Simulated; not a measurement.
## Bands, cutoff and cost in G0W0 for ZrBrN (layers cut from the bulk crystal)

Wanted: a G0W0 gap for ZrBrN (layers cut from the bulk crystal) that is converged in bands and cutoff, or an estimate of the limit.

Method: G0W0 on PBE, plane waves, PAW.

### Step 1. Starting point

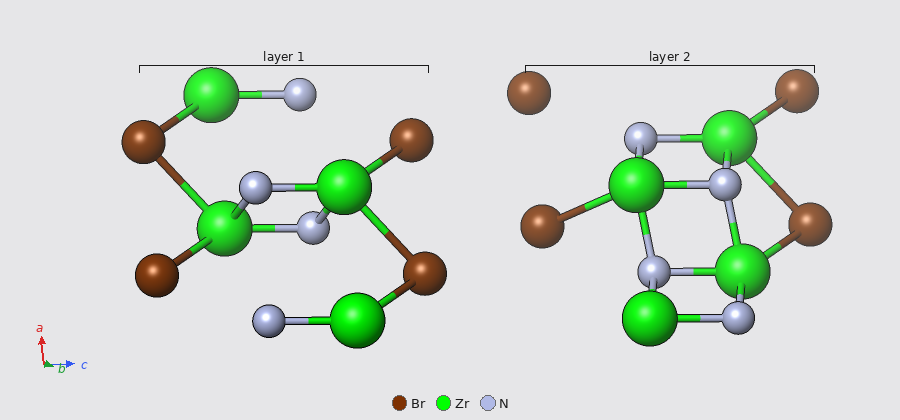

The starting structure, seen from the side, with the c axis across the page (bromine brown, zirconium green, nitrogen light blue). 2×1×1 cells are drawn. Bonds to atoms that aren't drawn are left out.

The cell holds 12 atoms: 4 Br, 4 Zr and 4 N. Cell: a = 3.635 Å, b = 3.635 Å, c = 55.800 Å, α = 90.0°, β = 90.0°, γ = 120.0°. It derives from ZrBrN. Regions: layer 1, 6 atoms (2 Br, 2 Zr and 2 N); layer 2, 6 atoms (2 Br, 2 Zr and 2 N). Vacuum lies along c.

Structure file:

```xyz
12
Lattice="3.6347 0.0000 0.0000 -1.8174 3.1478 0.0000 0.0000 0.0000 55.8000" Properties=species:S:1:pos:R:3
Br    1.4955    1.2351   19.7397
Zr    3.3128    0.1858   21.7240
N    -0.3219    2.2843   22.1561
N     3.3128    0.1858   23.8894
Zr   -0.3219    2.2843   24.3213
Br    1.4955    1.2351   26.2988
Br    3.3128    0.1858   29.5012
Zr   -0.3219    2.2843   31.4787
N     1.4955    1.2351   31.9106
N    -0.3219    2.2843   33.6439
Zr    1.4955    1.2351   34.0760
Br    3.3128    0.1858   36.0603
```

The structure was relaxed with PBE-D3(BJ). The runs that relaxed it are not among those shown. The default PAW set here is soft_2. Its files were made with PBE. The Coulomb interaction is cut off across the vacuum.

### Step 2. 181 empty bands, screening to 25 eV

Now the one-shot GW correction: screening in the RPA, then the self-energy of the levels asked for.

input.yaml

```yaml
crystal:
  lattice:
    - [3.6347174563, 1.0e-10, 0.0]
    - [-1.8173587282, 3.1477576527, 0.0]
    - [0.0, 0.0, 55.8]
  atoms:
    - { symbol: Br, position: [0.6076301933, 0.3923698067, 0.3537581627] }
    - { symbol: Zr, position: [0.9409635267, 0.0590364733, 0.3893191764] }
    - { symbol: "N", position: [0.27429686, 0.72570314, 0.3970619438] }
    - { symbol: "N", position: [0.9409635267, 0.0590364733, 0.4281255947] }
    - { symbol: Zr, position: [0.27429686, 0.72570314, 0.4358653551] }
    - { symbol: Br, position: [0.6076301933, 0.3923698067, 0.471304334] }
    - { symbol: Br, position: [0.9409635267, 0.0590364733, 0.528695666] }
    - { symbol: Zr, position: [0.27429686, 0.72570314, 0.5641346449] }
    - { symbol: "N", position: [0.6076301933, 0.3923698067, 0.5718744053] }
    - { symbol: "N", position: [0.27429686, 0.72570314, 0.6029380562] }
    - { symbol: Zr, position: [0.6076301933, 0.3923698067, 0.6106808236] }
    - { symbol: Br, position: [0.9409635267, 0.0590364733, 0.6462418373] }
  periodic: [true, true, false]
kpoints:
  mp_grid: { grid: [6, 6, 1] }
hamiltonian:
  xc: pbe
scf:
  occupations: { method: fixed }
gw:
  n_empty_bands: 181
  ecut_chi: 25
  qp_bands: [v4, c4]
  qp_kpoints: band_edges
  screening: { model: contour_deformation }
```

Started as:

```console
$ dft run input.yaml --threads 4 --pin off --max-ram 17510MiB --backend cpu --events-out ev --progress --plain --runs-dir out
```

Numbers of over 12 decimals in the logs are rounded to 6 here.

Output:

```text
Engine: dft, aarch64-unknown-linux-gnu
Pseudopotentials: kind: paw
Pseudopotential: Br, paw, valence charge 7, recommended cutoff 420 eV (normal), Br.paw
Pseudopotential: Zr, paw, valence charge 12, recommended cutoff 420 eV (normal), Zr.paw
Pseudopotential: N, paw, valence charge 5, recommended cutoff 420 eV (normal), N.paw
Functional definition: PBE
  parameter kappa = 0.804
  parameter beta = 0.066725
  exchange = pbe_x(kappa = kappa, mu = beta*pi^2/3)
  correlation = pbe_c(beta = beta)
Crystal: 12 atoms, lattice volume = 638.420 Å³
Basis set: ecut = 420 eV, 12295 PW (Γ)
Bands: 60, of which v1, the nominal top of the filled ones, is band 48 counted from 1 (47 counted from 0)
Symmetry: 12 space group operations
Space group: P-3m1 (ITA 164), of the structure as read, at distance tolerance 8.6e-5 Å
k-points: 7 of 36
Non-local potential: Br, projectors of the file, l = 0: 2, l = 1: 2, l = 2: 2
Non-local potential: Zr, projectors of the file, l = 0: 3, l = 1: 2, l = 2: 2, l = 3: 2
Non-local potential: N, projectors of the file, l = 0: 2, l = 1: 2, l = 2: 1
PAW form: soft (Blöchl's): semilocal exchange-correlation on the pseudo side does not see the compensation charge
PAW one-centre angular grid: Br, 110 points (default); XC on 64 Gauss nodes
PAW one-centre angular grid: Zr, 590 points (default); XC on 64 Gauss nodes
PAW one-centre angular grid: N, 110 points (default); XC on 64 Gauss nodes
Initial density: superposition of atomic densities (neutral atoms: chi_scale 0, normalization atom), corrected by the library's trained network
Initial wavefunctions: pseudopotential atomic-orbital guess
Functional: x = pbe(κ = 0.804, μ = 0.219515), c = pbe(β = 0.066725)
SCF iter   1: F=—  HF=-29423.832514 eV  |F-HF|=—  |Δ(HF+E_count)|=         —  Δρ=1.82e-3  dr2=3.94e-2  ethr=1.77e-3  ⟨swp⟩=7.1  Hψ=2083  notcnv=0  defer=64
preconditioner: auto → Resta (q_TF=auto, 1.990 Å⁻¹)  ε∞=2.6  [insulator: Δε(μ)=1.537 eV  Ē_g=9.181 eV  n_scr=34 (ndim 8)  ℏωp=11.8 eV  f_vac=0.645  ε∞_Penn≈2.6  vacuum switching on, ρ_ref=6.1e-3 e/Å³]
SCF iter   2: F=—  HF=-29423.839353 eV  |F-HF|=—  |Δ(HF+E_count)|=   6.84e-3  Δρ=1.11e-3  dr2=1.51e-2  ethr=4.10e-5  ⟨swp⟩=4.3  Hψ=1160  notcnv=0  defer=68
SCF iter   3: F=—  HF=-29423.839026 eV  |F-HF|=—  |Δ(HF+E_count)|=   3.27e-4  Δρ=6.34e-4  dr2=1.41e-3  ethr=1.58e-5  ⟨swp⟩=3.4  Hψ=705  notcnv=0  defer=70
SCF iter   4: F=—  HF=-29423.841257 eV  |F-HF|=—  |Δ(HF+E_count)|=   2.23e-3  Δρ=2.18e-4  dr2=3.02e-4  ethr=1.47e-6  ⟨swp⟩=3.6  Hψ=954  notcnv=0  defer=70
SCF iter   5: F=—  HF=-29423.841444 eV  |F-HF|=—  |Δ(HF+E_count)|=   1.87e-4  Δρ=7.09e-5  dr2=3.36e-5  ethr=3.14e-7  ⟨swp⟩=2.9  Hψ=712  notcnv=0  defer=70
SCF iter   6: F=—  HF=-29423.841451 eV  |F-HF|=—  |Δ(HF+E_count)|=   6.63e-6  Δρ=2.16e-5  dr2=3.95e-6  ethr=3.50e-8  ⟨swp⟩=3.6  Hψ=891  notcnv=0  defer=66
SCF iter   7: F=—  HF=-29423.841454 eV  |F-HF|=—  |Δ(HF+E_count)|=   3.36e-6  Δρ=9.42e-6  dr2=8.31e-7  ethr=4.11e-9  ⟨swp⟩=2.9  Hψ=778  notcnv=0  defer=66
SCF iter   8: F=—  HF=-29423.841454 eV  |F-HF|=—  |Δ(HF+E_count)|=   4.27e-7  Δρ=4.62e-6  dr2=1.60e-7  ethr=8.66e-10  ⟨swp⟩=3.4  Hψ=800  notcnv=0  defer=66
SCF iter   9: F=-29423.841455 eV  HF=-29423.841455 eV  |F-HF|=1.21e-9  |Δ(HF+E_count)|=   9.89e-8  Δρ=1.52e-6  dr2=2.06e-8  ethr=1.04e-10  ⟨swp⟩=20.7  Hψ=2202  notcnv=0
SCF 1 converged in 9 iterations: F = -29423.841455 eV  dr2 = 2.06e-8
  greatest PAW one-centre occupation: 0.995 electrons in one spin orbital (limit 2), on the Zr atom at site 7 (counted from 0), in its partial waves of l = 0
NSCF: frozen V_eff on 7 k-points
G₀W₀ screening: q 1/7
[... further progress lines ...]
SCF converged after 9 iterations
Free energy (F): -29423.841455 eV
Harris-Foulkes:  -29423.841455 eV  (|F-HF|=1.21e-9)
Internal energy: -29423.841455 eV  (E = F + TS)
E sigma→0 (E₀):  -29423.841455 eV
Fermi energy:    -6.172734 eV
--- Per-component energies (eV) ---
  E_band       = -1954.277152
  E_kinetic    = 2399.056881
  E_local      = -577763.593426  (includes V_loc(G=0)·N_el)
  E_nonlocal   = 773.869643
  E_hartree    = 287284.698635
  E_xc         = -1952.956976
  E_vxc        = -1493.993324  (∫ρ·V_xc dr)
  E_paw        = -21307.864840  (= ΣΔE_a)
  E_vpaw       = -438.998025  (= ΣTr[D̂ρ^β])
  E_aug_tail   = 0.000496  (compensation charges beyond the density's cutoff)
  E_ewald      = 281142.948133
  E_smearing   = -0.000000  (= −TS)
  E_closure    = -0.000000  (closes the sum)
  Σ components = -29423.841455   (vs F -29423.841455, Δ=0.00e0)
--- Band table (eV; the first three rows and the last of 7) ---
  k-point 0: bands = [... 44 lower, -6.7748, -6.7748, -6.3876, -6.1727, -3.5839, -3.5839, -3.5821, -3.5821, ... 8 higher]
  k-point 1: bands = [... 44 lower, -7.0349, -6.9794, -6.4426, -6.4038, -3.3983, -3.3888, -3.3077, -3.2580, ... 8 higher]
  k-point 2: bands = [... 44 lower, -7.3938, -7.3360, -6.9638, -6.8934, -3.1206, -3.0961, -2.8518, -2.7597, ... 8 higher]
  k-point 6: bands = [... 44 lower, -7.7348, -7.7348, -6.6590, -6.6590, -4.6134, -4.6134, -3.5065, -3.5065, ... 8 higher]
--- G₀W₀: contour deformation, 6 samples at zero and on the imaginary axis and 2 off it, 36 q-points, 181 empty bands' worth ---
  eigenvalues of the whole cell's RPA ε∞ on this k-mesh (on a slab, of 1 + 4πα/V) = 1.2752, 2.9435, 2.9435; static W/v taken at q = 0 is 0.451905
  bands read: the sum over 229 bands ends inside a degenerate multiplet in 2 slots, whose members it reads at an even weight; the widest, k=0: bands 229 to 230 (counted from 1) at 1/2 each
  gw.qp_kpoints: band_edges: 6 of 7 stored k-points solved, in 1 pass; an edge of the gap read off the rows below is read off those points alone
    valence top: of the k-points left out ik 4 came nearest to being solved in a further pass, in band 48 (counted from 1, as in the quasiparticle table): it holds the edge there only if its correction is more favourable than any solved in that band by at least 0.431 eV; those differ by 0.221 eV
    conduction bottom: of the k-points left out ik 4 came nearest to being solved in a further pass, in band 49 (counted from 1, as in the quasiparticle table): it holds the edge there only if its correction is more favourable than any solved in that band by at least 1.206 eV; those differ by 0.250 eV
    ik  band        ε_KS         Σx   Σc(E_QP)       V_xc       Z   E_QP_lin       E_QP  E_QP is
     0    45     -6.7748   -20.3520     2.9321   -17.0486  0.7892    -7.1483    -7.1461  root
     0    46     -6.7748   -20.3520     2.9321   -17.0486  0.7892    -7.1483    -7.1461  root
     0    47     -6.3876   -20.1545     2.9515   -17.3637  0.7806    -6.2272    -6.2269  root
     0    48     -6.1727   -20.3786     2.9102   -17.6490  0.7841    -5.9925    -5.9921  root
     0    49     -3.5839   -10.5522    -4.3701   -16.5289  0.7864    -1.9259    -1.9772  root
     0    50     -3.5839   -10.5522    -4.3701   -16.5289  0.7864    -1.9259    -1.9772  root
     0    51     -3.5821   -10.5535    -4.3697   -16.5296  0.7864    -1.9243    -1.9756  root
     0    52     -3.5821   -10.5535    -4.3697   -16.5296  0.7864    -1.9243    -1.9756  root
     1    45     -7.0349   -20.0996     2.9339   -16.7887  0.7843    -7.4143    -7.4119  root
     1    46     -6.9794   -20.1659     2.9337   -16.8805  0.7865    -7.3331    -7.3311  root
     1    47     -6.4426   -20.2551     2.8939   -17.4535  0.7819    -6.3505    -6.3503  root
     1    48     -6.4038   -20.2654     2.8788   -17.4906  0.7826    -6.2999    -6.2997  root
     1    49     -3.3983   -11.0229    -4.2546   -16.8792  0.7851    -1.7441    -1.7966  root
     1    50     -3.3888   -11.0457    -4.2526   -16.9009  0.7850    -1.7335    -1.7861  root
     1    51     -3.3077   -10.8577    -4.0464   -16.4317  0.7884    -1.7342    -1.7802  root
     1    52     -3.2580   -11.0257    -4.0365   -16.6060  0.7870    -1.6663    -1.7142  root
     2    45     -7.3938   -20.2046     3.0833   -16.9001  0.7767    -7.6159    -7.6150  root
     2    46     -7.3360   -20.2195     3.0614   -16.9384  0.7789    -7.5565    -7.5557  root
     2    47     -6.9638   -20.2662     3.0898   -17.2162  0.7765    -6.9240    -6.9240  root
     2    48     -6.8934   -20.4152     3.1124   -17.3619  0.7769    -6.8343    -6.8343  root
     2    49     -3.1206   -11.3149    -4.2857   -17.2286  0.7820    -1.4329    -1.4926  root
     2    50     -3.0961   -11.3743    -4.2903   -17.2977  0.7814    -1.4023    -1.4629  root
     2    51     -2.8518   -11.0804    -4.0141   -16.6193  0.7847    -1.2770    -1.3269  root
     2    52     -2.7597   -11.2732    -4.0413   -16.8625  0.7815    -1.1568    -1.2117  root
[...]
6    45     -7.7348   -20.3717     3.3741   -16.9425  0.7669    -7.7899    -7.7898  root
     6    46     -7.7348   -20.3717     3.3741   -16.9425  0.7669    -7.7899    -7.7898  root
     6    47     -6.6590   -21.5295     3.3395   -18.4702  0.7766    -6.3799    -6.3788  root
     6    48     -6.6590   -21.5295     3.3395   -18.4702  0.7766    -6.3799    -6.3788  root
     6    49     -4.6134   -11.3109    -3.3605   -16.0492  0.7990    -3.2065    -3.2356  root
     6    50     -4.6134   -11.3109    -3.3605   -16.0492  0.7990    -3.2065    -3.2356  root
     6    51     -3.5065   -10.4854    -4.1430   -16.1379  0.7906    -1.9526    -1.9971  root
     6    52     -3.5065   -10.4854    -4.1430   -16.1379  0.7906    -1.9526    -1.9971  root
```

Run time: 3 min. Hardware: 4 threads of Arm Neoverse V1, shared host; peak memory 2.2 GiB; 12 min of CPU time.

Numbers from this step:

- bands summed: 229
- plane waves in the screening matrix: 219
- q-points in the mesh: 36
- G0W0 gap on the mesh: 2.757 eV
- k of the valence top: 0, 0, 0
- k of the conduction bottom: 0.3333, 0.3333, 0
- starting gap on the mesh: 1.559 eV
- Z at the valence top: 0.7841
- Z at the conduction bottom: 0.7990
- least direct G0W0 gap on the computed points: 3.143 eV

The gap on the mesh goes from 1.56 eV to 2.76 eV, a correction of +1.20 eV. Between the two edge states, bare exchange in place of the xc potential would open the gap by 7.47 eV, and correlation takes back 6.27 eV.

### Step 3. 437 empty bands, screening to 45 eV

Bands and screening cutoff are moved together, since each hides the error of the other.

Edit input.yaml of step 2 so:

```diff
@@ -25,5 +25,6 @@
   occupations: { method: fixed }
+  convergence: { dr2_threshold: 1.0e-10 }
 gw:
-  n_empty_bands: 181
-  ecut_chi: 25
+  n_empty_bands: 437
+  ecut_chi: 45.0
   qp_bands: [v4, c4]
```

Output:

```text
[...]
Crystal: 12 atoms, lattice volume = 638.420 Å³
Basis set: ecut = 420 eV, 12295 PW (Γ)
Bands: 60, of which v1, the nominal top of the filled ones, is band 48 counted from 1 (47 counted from 0)
[... 1 set-up line as in the run before ...]
[...]
k-points: 7 of 36
[...]
SCF iter   1: F=—  HF=-29423.832514 eV  |F-HF|=—  |Δ(HF+E_count)|=         —  Δρ=1.82e-3  dr2=3.94e-2  ethr=1.77e-3  ⟨swp⟩=7.1  Hψ=2083  notcnv=0  defer=64
[...]
SCF iter  12: F=-29423.841455 eV  HF=-29423.841455 eV  |F-HF|=4.07e-10  |Δ(HF+E_count)|=  8.73e-11  Δρ=3.75e-8  dr2=2.97e-11  ethr=1.00e-12  ⟨swp⟩=20.9  Hψ=2212  notcnv=0
SCF 1 converged in 12 iterations: F = -29423.841455 eV  dr2 = 2.97e-11
[...]
NSCF: frozen V_eff on 7 k-points
G₀W₀ screening: q 1/7
[... further progress lines ...]
SCF converged after 12 iterations
Free energy (F): -29423.841455 eV
[...]
Internal energy: -29423.841455 eV  (E = F + TS)
E sigma→0 (E₀):  -29423.841455 eV
Fermi energy:    -6.172582 eV
[...]
--- Band table (eV; the first three rows and the last of 7) ---
  k-point 0: bands = [... 44 lower, -6.7746, -6.7746, -6.3875, -6.1726, -3.5837, -3.5837, -3.5819, -3.5819, ... 8 higher]
  k-point 1: bands = [... 44 lower, -7.0348, -6.9793, -6.4425, -6.4037, -3.3982, -3.3886, -3.3076, -3.2579, ... 8 higher]
  k-point 2: bands = [... 44 lower, -7.3936, -7.3359, -6.9636, -6.8932, -3.1205, -3.0959, -2.8516, -2.7596, ... 8 higher]
  k-point 6: bands = [... 44 lower, -7.7347, -7.7347, -6.6588, -6.6588, -4.6132, -4.6132, -3.5064, -3.5064, ... 8 higher]
[...]
0    45     -6.7746   -20.3520     2.7331   -17.0486  0.7799    -7.3501    -7.3449  root
     0    46     -6.7746   -20.3520     2.7331   -17.0486  0.7799    -7.3501    -7.3449  root
     0    47     -6.3875   -20.1545     2.8247   -17.3637  0.7658    -6.3535    -6.3535  root
     0    48     -6.1726   -20.3786     2.7709   -17.6490  0.7692    -6.1312    -6.1312  root
     0    49     -3.5837   -10.5522    -4.7763   -16.5289  0.7792    -2.3569    -2.3833  root
     0    50     -3.5837   -10.5522    -4.7763   -16.5289  0.7792    -2.3569    -2.3833  root
     0    51     -3.5819   -10.5535    -4.7759   -16.5296  0.7792    -2.3553    -2.3817  root
     0    52     -3.5819   -10.5535    -4.7759   -16.5296  0.7792    -2.3553    -2.3817  root
[...]
6    49     -4.6132   -11.3109    -3.6645   -16.0492  0.7906    -3.5237    -3.5395  root
     6    50     -4.6132   -11.3109    -3.6645   -16.0492  0.7906    -3.5237    -3.5395  root
     6    51     -3.5064   -10.4854    -4.5277   -16.1379  0.7832    -2.3591    -2.3817  root
     6    52     -3.5064   -10.4854    -4.5277   -16.1379  0.7832    -2.3591    -2.3817  root
```

Run time: 7.3 min. Hardware: 4 threads; peak memory 4.6 GiB; 29 min of CPU time.

This step gave:

| Property | Result |
| --- | --- |
| bands summed | 485 |
| plane waves in the screening matrix | 355 |
| q-points in the mesh | 36 |
| G0W0 gap on the mesh | 2.592 eV |
| k of the valence top | 0, 0, 0 |
| k of the conduction bottom | 0.3333, 0.3333, 0 |
| starting gap on the mesh | 1.559 eV |
| Z at the valence top | 0.7692 |
| Z at the conduction bottom | 0.7906 |
| least direct G0W0 gap on the computed points | 2.954 eV |

Against the run with 6×6×1 mesh, 181 empty bands, screening to 25 eV, the gap moves by −0.16 eV.

### Step 4. The runs together

Times are wall times on 4 threads of Arm Neoverse V1, shared host, good to a factor of about two.

```tsv
mesh	files	frequency	bands summed	cutoff (eV)	start (eV)	G0W0 (eV)	time	host memory (GiB)
6×6×1	default PAW	contour deformation	229	25	1.559	2.757	3 min	2.2
6×6×1	default PAW	contour deformation	485	45	1.559	2.592	7.3 min	4.6
```

How the two edges are built up, in eV (the quasiparticle level is the starting level plus Σx plus Σc less Vxc):

```tsv
run	edge	start	Σx	Σc	Vxc	Z	QP
229 bands	valence top	-6.17	-20.38	2.91	-17.65	0.78	-5.99
229 bands	conduction bottom	-4.61	-11.31	-3.36	-16.05	0.80	-3.24
485 bands	valence top	-6.17	-20.38	2.77	-17.65	0.77	-6.13
485 bands	conduction bottom	-4.61	-11.31	-3.66	-16.05	0.79	-3.54
```

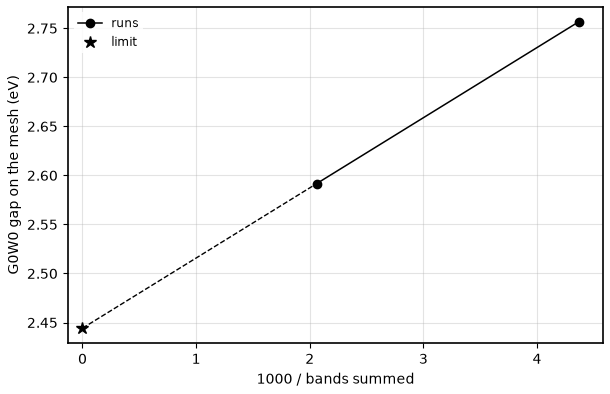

The gap against one over the number of bands; the dashed line carries the two highest rungs to the limit.

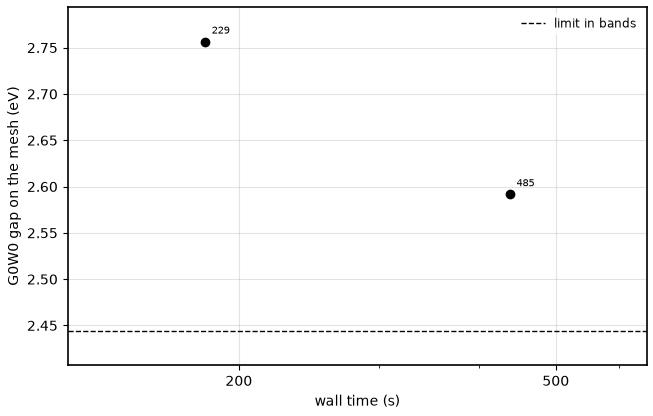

Result against wall time.

### Step 5. Outcome

- 229 bands, 25 eV: 2.757 eV
- 485 bands, 45 eV: 2.592 eV
- estimated limit in bands and cutoff: 2.44 eV
- mesh and start: 6×6×1, PBE

What this shows: A line in one over the bands through the two rungs gives 2.44 eV, −0.15 eV from the top rung; with two points alone it is an unchecked estimate. The rungs stand 0.31 eV (229 bands) and 0.15 eV (485 bands) from it. From 229 to 485 bands the gap moves by −0.16 eV while the time grows 2.4-fold. Σc changes by −0.14 eV at the valence top and −0.30 eV at the conduction bottom, so the conduction edge carries most of the change. The mesh in the plane is coarse for a sheet; gap and any exciton binding can still move on denser ones. The many-body steps are scalar-relativistic: spin-orbit coupling is not in them.

[Paths, hosts, dates, memory and timing lines, banners, echoed tables and standing remarks are left out of the program output.]

[Logs are printed without paths, hosts, clocks, repeated set-up lines and the standing remarks that a program may print on its own settings, such as how far it seeks lower states.]

[Runs of the session that timed out or met a known fault of the program may be left out.]

[Cells called generated may have been cut or substituted from an entry of the Crystallography Open Database or the Materials Project.]

[Hosts, paths, dates, database ids (printed as entryN), source tags and the programs' standing remarks are cut or masked in the printed files.]
